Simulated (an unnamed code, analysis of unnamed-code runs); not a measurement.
# A hop of S in Al2ZnS4 (Fd-3m), charge +2

Aim: the barrier of one jump in Al2ZnS4 (Fd-3m) at charge +2: V_S hop (3.5 Å). The model is a cell of 56 host atoms with 1 S taken out; S is the atom that moves.

Program: the unnamed code. Level of theory: plane-wave PAW DFT, PBEsol; nudged elastic band between two relaxed defect structures at fixed charge in a uniform background. Results are calculated unless marked as measured.

### 1. The starting structure

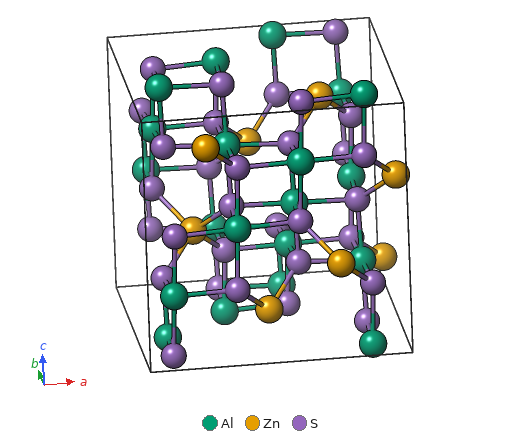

The cell as given, slightly off an axis (aluminium teal, zinc orange, sulfur purple). Some periodic images of atoms are drawn too.

The cell holds 55 atoms: 16 Al, 8 Zn and 31 S. Cell: a = 9.974 Å, b = 9.974 Å, c = 9.974 Å, α = 90.0°, β = 90.0°, γ = 90.0°. It derives from Al2ZnS4 (space group Fd-3m). Nearest the centre at fractional (0.259, 0.491, 0.625): Al1 at 1.63 Å, S40 at 1.77 Å, Zn22 at 2.87 Å, Zn18 at 2.87 Å, S32 at 2.91 Å, S28 at 2.91 Å, Al6 at 3.06 Å, Al13 at 3.06 Å. The cell carries charge +2.

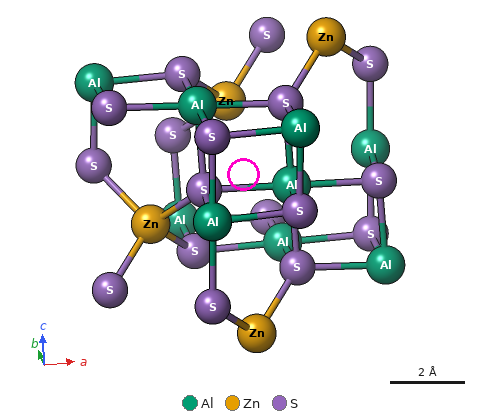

The atoms within 5 Å of the centre. A ring marks the middle of the ideal hop wherever no atom is near it.

The cell's shortest repeat is 10.0 Å.

### 2. Relaxation of the start point, charge +2

The ends come first: from an unrelaxed start the top is counted from too high an energy, and the barrier comes out too low. Small random displacements break the symmetry of the ideal sites, so that the defect can distort if it gains by it. The charge of +2 is set by the electron count, and a uniform background keeps the cell neutral.

Input file qp2.start/input.yaml:

```yaml
crystal:
  lattice:
    - [9.9740448, 0.0, 0.0]
    - [0.0, 9.9740448, 0.0]
    - [0.0, 0.0, 9.9740448]
  atoms:
    - { symbol: Al, position: [0.375, 0.375, 0.625] }
    - { symbol: Al, position: [0.375, 0.875, 0.125] }
    - { symbol: Al, position: [0.875, 0.375, 0.125] }
    - { symbol: Al, position: [0.875, 0.875, 0.625] }
    - { symbol: Al, position: [0.375, 0.125, 0.875] }
    - { symbol: Al, position: [0.375, 0.625, 0.375] }
    - { symbol: Al, position: [0.875, 0.125, 0.375] }
    - { symbol: Al, position: [0.875, 0.625, 0.875] }
    - { symbol: Al, position: [0.125, 0.125, 0.625] }
    - { symbol: Al, position: [0.125, 0.625, 0.125] }
    - { symbol: Al, position: [0.625, 0.125, 0.125] }
    - { symbol: Al, position: [0.625, 0.625, 0.625] }
    - { symbol: Al, position: [0.125, 0.375, 0.875] }
    - { symbol: Al, position: [0.125, 0.875, 0.375] }
    - { symbol: Al, position: [0.625, 0.375, 0.375] }
    - { symbol: Al, position: [0.625, 0.875, 0.875] }
    - { symbol: Zn, position: [0.25, 0.25, 0.25] }
    - { symbol: Zn, position: [0.25, 0.75, 0.75] }
    - { symbol: Zn, position: [0.75, 0.25, 0.75] }
    - { symbol: Zn, position: [0.75, 0.75, 0.25] }
    - { symbol: Zn, position: [0.0, 0.0, 0.0] }
    - { symbol: Zn, position: [0.0, 0.5, 0.5] }
    - { symbol: Zn, position: [0.5, 0.0, 0.5] }
    - { symbol: Zn, position: [0.5, 0.5, 0.0] }
    - { symbol: S, position: [0.38406687, 0.11593313, 0.11593313] }
    - { symbol: S, position: [0.88406687, 0.11593313, 0.61593313] }
    - { symbol: S, position: [0.88406687, 0.61593313, 0.11593313] }
    - { symbol: S, position: [0.36593313, 0.36593313, 0.86593313] }
    - { symbol: S, position: [0.36593313, 0.86593313, 0.36593313] }
    - { symbol: S, position: [0.86593313, 0.36593313, 0.36593313] }
    - { symbol: S, position: [0.86593313, 0.86593313, 0.86593313] }
    - { symbol: S, position: [0.38406687, 0.38406687, 0.38406687] }
    - { symbol: S, position: [0.38406687, 0.88406687, 0.88406687] }
    - { symbol: S, position: [0.88406687, 0.38406687, 0.88406687] }
    - { symbol: S, position: [0.88406687, 0.88406687, 0.38406687] }
    - { symbol: S, position: [0.36593313, 0.13406687, 0.63406687] }
    - { symbol: S, position: [0.36593313, 0.63406687, 0.13406687] }
    - { symbol: S, position: [0.86593313, 0.13406687, 0.13406687] }
    - { symbol: S, position: [0.86593313, 0.63406687, 0.63406687] }
    - { symbol: S, position: [0.13406687, 0.36593313, 0.63406687] }
    - { symbol: S, position: [0.13406687, 0.86593313, 0.13406687] }
    - { symbol: S, position: [0.63406687, 0.36593313, 0.13406687] }
    - { symbol: S, position: [0.63406687, 0.86593313, 0.63406687] }
    - { symbol: S, position: [0.13406687, 0.13406687, 0.86593313] }
    - { symbol: S, position: [0.13406687, 0.63406687, 0.36593313] }
    - { symbol: S, position: [0.63406687, 0.13406687, 0.36593313] }
    - { symbol: S, position: [0.63406687, 0.63406687, 0.86593313] }
    - { symbol: S, position: [0.11593313, 0.38406687, 0.11593313] }
    - { symbol: S, position: [0.11593313, 0.88406687, 0.61593313] }
    - { symbol: S, position: [0.61593313, 0.38406687, 0.61593313] }
    - { symbol: S, position: [0.61593313, 0.88406687, 0.11593313] }
    - { symbol: S, position: [0.11593313, 0.11593313, 0.38406687] }
    - { symbol: S, position: [0.11593313, 0.61593313, 0.88406687] }
    - { symbol: S, position: [0.61593313, 0.11593313, 0.88406687] }
    - { symbol: S, position: [0.61593313, 0.61593313, 0.38406687] }
total_charge: 2
basis:
  ecutwfc: 420
  xc_grid: 2
hamiltonian:
  xc: pbesol
kpoints:
  mp_grid: { grid: [1, 1, 1], shift: [0.25, 0.25, 0.25] }
scf:
  occupations: { method: fixed }
  max_iter: 100
output:
  forces: true
relax:
  f_tol: 0.02
  max_steps: 70
  random_displacement: { amplitude: 0.03, seed: 9405 }
```

Launch:

```
dft run input.yaml --threads 4 --pin off --max-ram 7536MiB --backend cpu --events-out ev --progress --plain --runs-dir out
```

Numbers of over 12 decimals in the logs are rounded to 6 here.

Log:

```text
[... repeated set-up lines and file paths are left out, and long positions are rounded to six places ...]
The last accepted step is kept in <dir> (removed where the run ends without a failure and the disk answers)
Engine: dft, aarch64-unknown-linux-gnu
Pseudopotentials: kind: paw
Pseudopotential: Al, paw, valence charge 3, recommended cutoff 420 eV (normal), Al.paw
Pseudopotential: Zn, paw, valence charge 12, recommended cutoff 420 eV (normal), Zn.paw
Pseudopotential: S, paw, valence charge 6, recommended cutoff 420 eV (normal), S.paw
Functional definition: PBEsol
  exchange = pbesol_x
  correlation = pbesol_c
Crystal: 55 atoms, lattice volume = 992.234 Å³
Basis set: ecut = 420 eV, 19381 PW (Γ), exchange–correlation on 144×144×144 points (8 copies of the dense FFT grid, shifted against one another)
Bands: 219, of which v1, the nominal top of the filled ones, is band 164 counted from 1 (163 counted from 0)
Symmetry: 1 space group operations
k-points: 1
Non-local potential: Al, projectors of the file, l = 0: 2, l = 1: 2, l = 2: 1
Non-local potential: Zn, projectors of the file, l = 0: 2, l = 1: 2, l = 2: 3, l = 3: 1
Non-local potential: S, projectors of the file, l = 0: 2, l = 1: 2, l = 2: 2
PAW form: soft (Blöchl's): semilocal exchange-correlation on the pseudo side does not see the compensation charge
PAW frozen core: Al, regenerated for the run's functional, and the local potential with it (the file was generated under x = pbe(κ = 0.804, μ = 0.219515), c = pbe(β = 0.066725))
PAW frozen core: Zn, regenerated for the run's functional, and the local potential with it (the file was generated under x = pbe(κ = 0.804, μ = 0.219515), c = pbe(β = 0.066725))
PAW frozen core: S, regenerated for the run's functional, and the local potential with it (the file was generated under x = pbe(κ = 0.804, μ = 0.219515), c = pbe(β = 0.066725))
PAW one-centre angular grid: Al, 110 points (default); XC on 64 Gauss nodes
PAW one-centre angular grid: Zn, 590 points (default); XC on 64 Gauss nodes
PAW one-centre angular grid: S, 110 points (default); XC on 64 Gauss nodes
Initial density: superposition of atomic densities (neutral atoms scaled as one to the charged cell's electrons: chi_scale 0, normalization atom), corrected by the library's trained network
Initial wavefunctions: pseudopotential atomic-orbital guess
Functional: x = pbesol(κ = 0.804, μ = 0.123457), c = pbesol(β = 0.046)
SCF iter   1: F=—  HF=-62142.734356 eV  |F-HF|=—  |Δ(HF+E_count)|=         —  Δρ=1.48e-2  dr2=3.59e0  ethr=1.77e-3  ⟨swp⟩=5.0  Hψ=710  notcnv=0  defer=53
preconditioner: auto → Resta (q_TF=auto, 2.269 Å⁻¹)  ε∞=4.9  [insulator: Δε(μ)=1.449 eV  Ē_g=10.820 eV  n_scr=178 (ndim 8)  ℏωp=21.3 eV  f_vac=0.000  ε∞_Penn≈4.9]
SCF iter   2: F=—  HF=-62141.881271 eV  |F-HF|=—  |Δ(HF+E_count)|=   8.53e-1  Δρ=3.87e-3  dr2=4.72e-1  ethr=1.10e-3  ⟨swp⟩=3.0  Hψ=367  notcnv=0  defer=52
SCF iter   3: F=—  HF=-62141.715872 eV  |F-HF|=—  |Δ(HF+E_count)|=   1.65e-1  Δρ=3.09e-3  dr2=2.19e-1  ethr=1.44e-4  ⟨swp⟩=3.0  Hψ=356  notcnv=0  defer=45
automatic band count: iteration 3 solves 211 bands in place of 219: the levels show a gap, and the empty bands left out lie too high to hold charge; the band table lists the bands solved (type scf.n_extra_bands for more)
SCF iter   4: F=—  HF=-62141.668738 eV  |F-HF|=—  |Δ(HF+E_count)|=   4.71e-2  Δρ=1.52e-3  dr2=2.73e-2  ethr=6.66e-5  ⟨swp⟩=3.0  Hψ=306  notcnv=0  defer=45
SCF iter   5: F=—  HF=-62141.669680 eV  |F-HF|=—  |Δ(HF+E_count)|=   9.42e-4  Δρ=3.62e-4  dr2=1.85e-3  ethr=8.33e-6  ⟨swp⟩=3.0  Hψ=358  notcnv=0  defer=45
SCF iter   6: F=—  HF=-62141.671383 eV  |F-HF|=—  |Δ(HF+E_count)|=   1.70e-3  Δρ=3.00e-4  dr2=6.46e-4  ethr=5.64e-7  ⟨swp⟩=2.0  Hψ=346  notcnv=0  defer=45
SCF iter   7: F=—  HF=-62141.671257 eV  |F-HF|=—  |Δ(HF+E_count)|=   1.26e-4  Δρ=1.45e-4  dr2=1.80e-4  ethr=1.97e-7  ⟨swp⟩=2.0  Hψ=305  notcnv=0  defer=45
SCF iter   8: F=—  HF=-62141.671345 eV  |F-HF|=—  |Δ(HF+E_count)|=   8.80e-5  Δρ=2.96e-5  dr2=1.44e-5  ethr=5.47e-8  ⟨swp⟩=2.0  Hψ=305  notcnv=0  defer=45
SCF iter   9: F=-62141.671353 eV  HF=-62141.671353 eV  |F-HF|=2.44e-7  |Δ(HF+E_count)|=   7.48e-6  Δρ=9.85e-6  dr2=1.09e-6  ethr=3.05e-9  ⟨swp⟩=4.0  Hψ=663  notcnv=0
SCF 1 converged in 9 iterations: F = -62141.671353 eV  dr2 = 1.09e-6
  greatest PAW one-centre occupation: 0.984 electrons in one spin orbital (limit 2), on the Zn atom at site 17 (counted from 0), in its partial waves of l = 2
relax step   1: F+E_penalty+E_count = -62141.67135304 eV  Δ(F+E_penalty+E_count) = +0.000e0 eV  max|allowed force component| = 2.030e0 eV/Å  Δτ_max = 0.0000 Å  (9 SCF iters, dr2 threshold 1.00e-5 eV, accepted)
[... the SCF cycles and remarks between the steps are left out from here to the last step ...]
relax step   2: F+E_penalty+E_count = -62142.94137259 eV  Δ(F+E_penalty+E_count) = -1.270e0 eV  max|allowed force component| = 7.286e-1 eV/Å  Δτ_max = 0.1948 Å  (6 SCF iters, dr2 threshold 1.00e-4 eV, accepted)
relax step   3: F+E_penalty+E_count = -62143.28059606 eV  Δ(F+E_penalty+E_count) = -3.392e-1 eV  max|allowed force component| = 3.098e-1 eV/Å  Δτ_max = 0.2000 Å  (8 SCF iters, dr2 threshold 3.32e-5 eV, accepted)
relax step   4: F+E_penalty+E_count = -62143.35927301 eV  Δ(F+E_penalty+E_count) = -7.868e-2 eV  max|allowed force component| = 2.287e-1 eV/Å  Δτ_max = 0.1054 Å  (6 SCF iters, dr2 threshold 1.24e-5 eV, accepted)
relax step   5: F+E_penalty+E_count = -62143.40624868 eV  Δ(F+E_penalty+E_count) = -4.698e-2 eV  max|allowed force component| = 8.913e-2 eV/Å  Δτ_max = 0.1563 Å  (6 SCF iters, dr2 threshold 9.45e-6 eV, accepted)
relax step   6: F+E_penalty+E_count = -62143.40936432 eV  Δ(F+E_penalty+E_count) = -3.116e-3 eV  max|allowed force component| = 2.173e-2 eV/Å  Δτ_max = 0.0212 Å  (6 SCF iters, dr2 threshold 1.21e-6 eV, accepted)
SCF iter   1: F=—  HF=-62143.408680 eV  |F-HF|=—  |Δ(HF+E_count)|=         —  Δρ=3.46e-4  dr2=6.28e-4  ethr=3.38e-6  ⟨swp⟩=3.0  Hψ=394  notcnv=0  defer=45
automatic band count: iteration 1 solves 211 bands in place of 219: the levels show a gap, and the empty bands left out lie too high to hold charge; the band table lists the bands solved (type scf.n_extra_bands for more)
SCF iter   2: F=—  HF=-62143.408478 eV  |F-HF|=—  |Δ(HF+E_count)|=   2.02e-4  Δρ=1.62e-4  dr2=1.35e-4  ethr=1.91e-7  ⟨swp⟩=2.0  Hψ=260  notcnv=0  defer=45
SCF iter   3: F=—  HF=-62143.408418 eV  |F-HF|=—  |Δ(HF+E_count)|=   6.03e-5  Δρ=1.85e-5  dr2=3.23e-6  ethr=4.12e-8  ⟨swp⟩=2.0  Hψ=297  notcnv=0  defer=43
SCF iter   4: F=—  HF=-62143.409873 eV  |F-HF|=—  |Δ(HF+E_count)|=   1.46e-3  Δρ=1.79e-5  dr2=1.93e-6  ethr=9.84e-10  ⟨swp⟩=2.0  Hψ=332  notcnv=0  defer=43
SCF iter   5: F=—  HF=-62143.409872 eV  |F-HF|=—  |Δ(HF+E_count)|=   1.08e-6  Δρ=3.66e-6  dr2=1.55e-7  ethr=5.89e-10  ⟨swp⟩=2.0  Hψ=301  notcnv=0  defer=43
SCF iter   6: F=-62143.409872 eV  HF=-62143.409872 eV  |F-HF|=1.42e-8  |Δ(HF+E_count)|=   1.17e-8  Δρ=1.05e-6  dr2=2.08e-8  ethr=3.05e-11  ⟨swp⟩=4.0  Hψ=665  notcnv=0
SCF 7 converged in 6 iterations: F = -62143.409872 eV  dr2 = 2.08e-8
relax step   7: F+E_penalty+E_count = -62143.40987183 eV  Δ(F+E_penalty+E_count) = -5.075e-4 eV  max|allowed force component| = 9.408e-3 eV/Å  Δτ_max = 0.0061 Å  (6 SCF iters, accepted)
SCF converged after 6 iterations
Free energy (F): -62143.409872 eV
Harris-Foulkes:  -62143.409872 eV  (|F-HF|=1.42e-8)
Internal energy: -62143.409872 eV  (E = F + TS)
E sigma→0 (E₀):  -62143.409872 eV
Fermi energy:    5.901979 eV
--- Per-component energies (eV) ---
  E_band       = 225.965471
  E_kinetic    = 4773.322238
  E_local      = -20791.023854  (includes V_loc(G=0)·N_el)
  E_nonlocal   = 5950.934834
  E_hartree    = 8640.582374
  E_xc         = -4707.762315
  E_vxc        = -3613.137107  (∫ρ·V_xc dr)
  E_paw        = -39707.836498  (= ΣΔE_a)
  E_vpaw       = -3375.297534  (= ΣTr[D̂ρ^β])
  E_aug_tail   = -0.002899  (compensation charges beyond the density's cutoff)
  E_ewald      = -16310.229245
  E_core_change = 8.605492  (= ΣΔE_core)
  E_smearing   = -0.000000  (= −TS)
  E_closure    = 0.000000  (closes the sum)
  E_deformation_potential = 26.298607  (in the stress; not in F)
  Σ components = -62143.409872   (vs F -62143.409872, Δ=0.00e0)
--- Forces (eV/Å), atoms counted from 1 ---
  atom   1  Al     0.00092644     0.00628614    -0.00038342
  atom   2  Al     0.00091918     0.00207720    -0.00042028
  [... 3 atoms left out ...]
  atom   6  Al     0.00099009    -0.00051920     0.00519288
  [... 6 atoms left out ...]
  atom  13  Al     0.00020928    -0.00222235    -0.00200488
  [... 4 atoms left out ...]
  atom  18  Zn    -0.00106934     0.00184373     0.00366609
  [... 3 atoms left out ...]
  atom  22  Zn     0.00122691    -0.00156743    -0.00190688
  [... 5 atoms left out ...]
  atom  28  S     -0.00300444    -0.00061856     0.00028542
  [... 3 atoms left out ...]
  atom  32  S      0.00074146    -0.00249851    -0.00162801
  [... 7 atoms left out ...]
  atom  40  S     -0.00196371     0.00028697     0.00155376
  [... 4 atoms left out ...]
  atom  45  S     -0.00177192     0.00243424     0.00030340
  [... 7 atoms left out ...]
  atom  53  S     -0.00080469     0.00283255    -0.00155648
  [... 2 atoms left out ...]
  max |Σ_I F_I| component: 6.77e-5 eV/Å
--- Relaxed structure (7 steps of the walk, 7 accepted, 0 SCFs on fresh bases) ---
  F+E_penalty+E_count = -62143.40987183 eV   max|allowed force component| = 9.408e-3 eV/Å
  atoms:
    - { symbol: Al, position: [0.376910, 0.342733, 0.623381] }
    - { symbol: Al, position: [0.375075, 0.878732, 0.126307] }
    [... 3 atoms left out ...]
    - { symbol: Al, position: [0.376911, 0.623052, 0.343063] }
    [... 6 atoms left out ...]
    - { symbol: Al, position: [0.124208, 0.370731, 0.876146] }
    [... 4 atoms left out ...]
    - { symbol: Zn, position: [0.212247, 0.788998, 0.789256] }
    [... 3 atoms left out ...]
    - { symbol: Zn, position: [0.005998, 0.493889, 0.494224] }
    [... 5 atoms left out ...]
    - { symbol: S, position: [0.365539, 0.366754, 0.860122] }
    [... 3 atoms left out ...]
    - { symbol: S, position: [0.382344, 0.390455, 0.390775] }
    [... 7 atoms left out ...]
    - { symbol: S, position: [0.140092, 0.367023, 0.634816] }
    [... 4 atoms left out ...]
    - { symbol: S, position: [0.140093, 0.634471, 0.367341] }
    [... 7 atoms left out ...]
    - { symbol: S, position: [0.113107, 0.614104, 0.886440] }
    [... 2 atoms left out ...]
```

The job ended after 56 s (4 threads of Arm Neoverse V2, shared host; peak memory 1.4 GiB).

Step by step:

```
step  energy less that of the first step (eV)  largest force component (eV/Å)
   1                                   0.0000                          2.0299
   2                                  -1.2700                          0.7286
   3                                  -1.6092                          0.3098
   4                                  -1.6879                          0.2287
   5                                  -1.7349                          0.0891
   6                                  -1.7380                          0.0217
   7                                  -1.7385                          0.0094
```

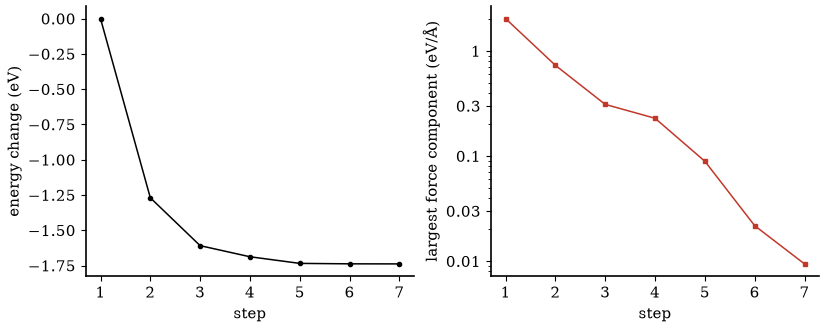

Energy and largest force along the relaxation.

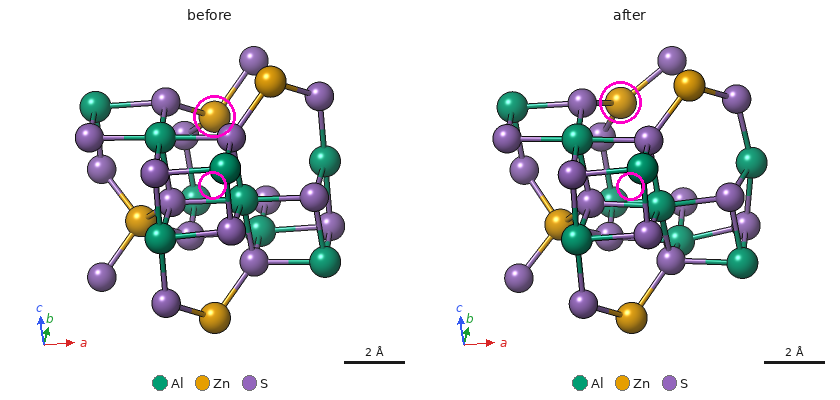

Before and after: the atoms that start within 5 Å of the centre. Zn18, which moves most, is ringed if it is among them. A ring with no atom in it marks the middle of the ideal hop.

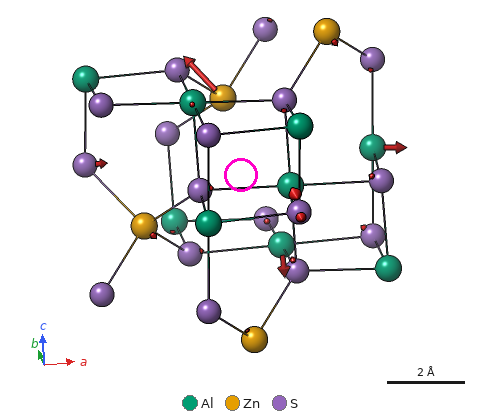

Displacements in the relaxation from the typed sites near the centre, exaggerated, the mean shift taken out; the longest in the cell stands for 0.67 Å. A ring marks the middle of the ideal hop wherever no atom is near it.

The atoms that moved most (Å, from the sites as typed, ahead of the random displacement, the mean shift of all atoms taken out):

```
atom      dx      dy      dz  length
Zn18  -0.376   0.388   0.388   0.665
 Al1   0.019  -0.323  -0.020   0.324
 Al6   0.019  -0.020  -0.322   0.324
Al12   0.320  -0.019  -0.019   0.321
 S37  -0.002  -0.002  -0.174   0.174
 S36  -0.002  -0.174  -0.002   0.174
 S39   0.173   0.002   0.002   0.173
Zn24   0.051  -0.060  -0.071   0.106
```

Neighbours of S40 at the end:

```
atom  distance (Å)
Zn22         2.314
 Al1         2.377
Al13         2.413
 Al9         2.416
 S28         3.179
 S44         3.285
 S36         3.361
 S32         3.438
```

This step gave:

```
free energy                                                                                       : -62143.4099 eV
r.m.s. move of the farther half of the atoms                                                      : 0.04909 Å
largest move from the ideal geometry of this structure, a common shift of the far atoms taken out : 0.6679 Å
```

The relaxation gained 1.739 eV and ended with a largest force component of 0.0094 eV/Å.

(Part 1 of 5 ends here.)

[Logs are printed without paths, hosts, clocks, repeated set-up lines and the standing remarks that a program may print on its own settings, such as how far it seeks lower states.]

[Hosts, paths, dates, database ids (printed as entryN), source tags and the programs' standing remarks are cut or masked in the printed files.]
